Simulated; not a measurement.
# C₄H₃S radical: reading failed and doubtful runs

Aim: try 3 inputs for C₄H₃S radical as typed, read how each ends, and find what has to change.

The runs use an electronic-structure code, Gaussian basis; the settings change from run to run.

### Step 1. The molecule

The structure was relaxed beforehand with PBE0-D4 in a triple-zeta def2 set.

SMILES `[c]1ccsc1`, 8 atoms, charge 0, spin multiplicity 2.

Atoms are counted from 1 here; the program's logs count them from 0.

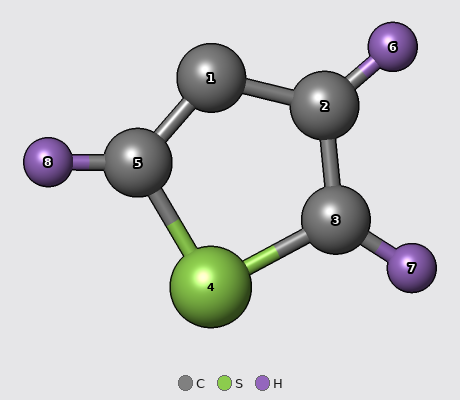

The geometry (carbon grey, sulfur green, hydrogen purple); atoms are numbered from 1 in the order of the file.

### Step 2. Attempt 1

Input file in.yaml:

```yaml
crystal:
  periodic: [false, false, false]
  atoms:
    - {symbol: C, position_ang: [-0.997166, 0.465468, 0.440806]}
    - {symbol: C, position_ang: [0.359948, 0.740659, 0.672986]}
    - {symbol: C, position_ang: [1.129387, -0.087089, -0.096574]}
    - {symbol: S, position_ang: [0.185515, -1.143135, -1.050274]}
    - {symbol: C, position_ang: [-1.295269, -0.503655, -0.442675]}
    - {symbol: H, position_ang: [0.748265, 1.486961, 1.350928]}
    - {symbol: H, position_ang: [2.207156, -0.130556, -0.152137]}
    - {symbol: H, position_ang: [-2.245740, -0.885650, -0.778761]}
basis:
  gaussian: {orbitals: def2-mTZVP, fitting: {mean_field: def2-universal-jkfit}}
magnetization: {spin_polarized: true, initial_magnetization: 2}
hamiltonian: {xc: {name: PBE}, dispersion: d3bjatm}
output: {forces: true}
```

Launch:

```console
$ dft run in.yaml --threads 4 --pin off --events-out ev --progress --plain --max-ram 10444MiB
```

What it wrote:

```text
Error: a molecule whose nuclei and cores have a total charge of 43 cannot have a net charge of 0 together with 2 unpaired electrons
```

Run time: 0.05 s. Hardware: 4 threads of Arm Neoverse V2, shared host.

What is wrong: Refused before any calculation. The number of unpaired electrons doesn't fit the electron count. Fix: make charge and initial_magnetization agree: an even electron count takes an even number of unpaired electrons.

### Step 3. Attempt 2

Input file in.yaml:

```yaml
crystal:
  periodic: [false, false, false]
  atoms:
    - {symbol: D, position_ang: [-1.116826, 0.521324, 0.493703]}
    - {symbol: C, position_ang: [0.403142, 0.829538, 0.753745]}
    - {symbol: C, position_ang: [1.264913, -0.097540, -0.108163]}
    - {symbol: S, position_ang: [0.207777, -1.280312, -1.176307]}
    - {symbol: C, position_ang: [-1.450701, -0.564094, -0.495796]}
    - {symbol: H, position_ang: [0.838057, 1.665397, 1.513040]}
    - {symbol: H, position_ang: [2.472015, -0.146223, -0.170393]}
    - {symbol: H, position_ang: [-2.515228, -0.991928, -0.872213]}
basis:
  gaussian: {orbitals: ANO-RCC-VTZP}
total_charge: 1
hamiltonian: {xc: {name: PBE}}
output: {forces: true}
```

Launched as before.

What it wrote:

```text
Error: YAML parse error: error: line 4 column 16: `D` is not an element symbol (H … Og, case-exact)
 --> <input>:4:16
  |
2 |   periodic: [false, false, false]
3 |   atoms:
4 |     - {symbol: D, position_ang: [-1.116826, 0.521324, 0.493703]}
  |                ^ `D` is not an element symbol (H … Og, case-exact)
5 |     - {symbol: C, position_ang: [0.403142, 0.829538, 0.753745]}
6 |     - {symbol: C, position_ang: [1.264913, -0.097540, -0.108163]}
  |
```

Run time: 0.05 s. Hardware: 4 threads of Arm Neoverse V2, shared host.

**Diagnosis.** The program refused the input. An element symbol is wrong. It also asks for charge 1 and multiplicity 1, another species or state than the molecule above. Its coordinates are also moved off the relaxed structure (shortest distance 1.21 Å, against 1.08 Å), and have to be restored too. Cure: correct the symbol, and set charge and spin to those of the species named.

### Step 4. Attempt 3

Input file in.yaml:

```yaml
crystal:
  periodic: [false, false, false]
  atoms:
    - {symbol: C, position_ang: [-0.970409, 0.464946, 0.458395]}
    - {symbol: C, position_ang: [0.342501, 0.733803, 0.658069]}
    - {symbol: C, position_ang: [1.179091, -0.075662, -0.078883]}
    - {symbol: S, position_ang: [0.222358, -1.134860, -1.045124]}
    - {symbol: C, position_ang: [-1.271945, -0.505822, -0.430885]}
    - {symbol: H, position_ang: [0.734683, 1.462661, 1.362036]}
    - {symbol: H, position_ang: [2.208744, -0.186849, -0.129399]}
    - {symbol: H, position_ang: [-2.194754, -0.872180, -0.821626]}
basis:
  gaussian: {orbitals: aug-cc-pVDZ, final_grid: {core_spheres: 5, valence_spheres: 4, degree: 11}, point_charges: [{charge: 2.00, position_ang: [6.114, -0.069, -0.183]}]}
total_charge: -1
hamiltonian: {xc: {name: HF}}
correlation: {active_space: {window: {electrons: 6, orbitals: 2}}}
output: {forces: true}
```

Same command.

What it wrote:

```text
Functional definition: HF
  name "HF"
  cite "Fock, Z. Phys. 61, 126 (1930) doi:10.1007/BF01340294"
  parent pbe
  exchange = exact_x
  correlation = 0
1489 factors; integrals over basis functions are off by at most 5.8e-4 eV
mean field evaluation 1: about -14985.0987 eV, gradient 4.1e1 eV
mean field evaluation 2: about -14985.9410 eV, gradient 4.1e1 eV
mean field evaluation 4: about -14990.3723 eV, gradient 2.4e1 eV
mean field evaluation 8: about -14992.4189 eV, gradient 8.8e-1 eV
mean field evaluation 16: about -14992.4529 eV, gradient 7.6e-2 eV
mean field evaluation 32: about -14992.1247 eV, gradient 3.3e0 eV
mean field evaluation 64: about -14991.7748 eV, gradient 5.8e0 eV
mean field evaluation 96: about -14992.4373 eV, gradient 5.5e-1 eV
a density is far from that of the atoms, so the factors are made again for it
1599 factors; integrals over basis functions are off by at most 4.1e-4 eV
mean field evaluation 128: about -14992.4427 eV, gradient 5.2e-1 eV
mean field evaluation 160: about -14976.7169 eV, gradient 1.6e1 eV
mean field evaluation 192: about -14989.4092 eV, gradient 9.3e0 eV
mean field -14992.45239990 eV, -550.9624634471 hartree, gradient 4.2e-6 eV, S^2 0.000000; 7 other end points of the search recorded, 0 dependent functions left out
reference -14992.45239990 eV, -550.9624634471 hartree; 22, 22 occupied and 124, 124 virtual orbitals, 1599 factors
Error: 6 electrons in 2 orbitals form no window around the highest filled level of the reference
```

Run time: 13 s. Hardware: 4 threads of Arm Neoverse V2, shared host.

**Diagnosis.** The run stopped with an error. The active space doesn't fit the electrons. It also asks for charge -1 and multiplicity 1, another species or state than the molecule above. Its coordinates are also moved off the relaxed structure (shortest distance 1.04 Å, against 1.08 Å), and have to be restored too. To mend it, choose a window whose electrons and orbitals fit the reference, and remove the point charge, and set charge and spin to those of the species named.

### Step 5. How the tries ended

```
attempt             level                ended                                                            cause    time
      1    PBE/def2-mTZVP              refused  the number of unpaired electrons doesn't fit the electron count  0.05 s
      2  PBE/ANO-RCC-VTZP              refused                                       an element symbol is wrong  0.05 s
      3    HF/aug-cc-pVDZ  stopped by an error                       the active space doesn't fit the electrons    13 s
```

In words: 2 refused, 1 stopped by an error. A refusal costs next to no computing time.
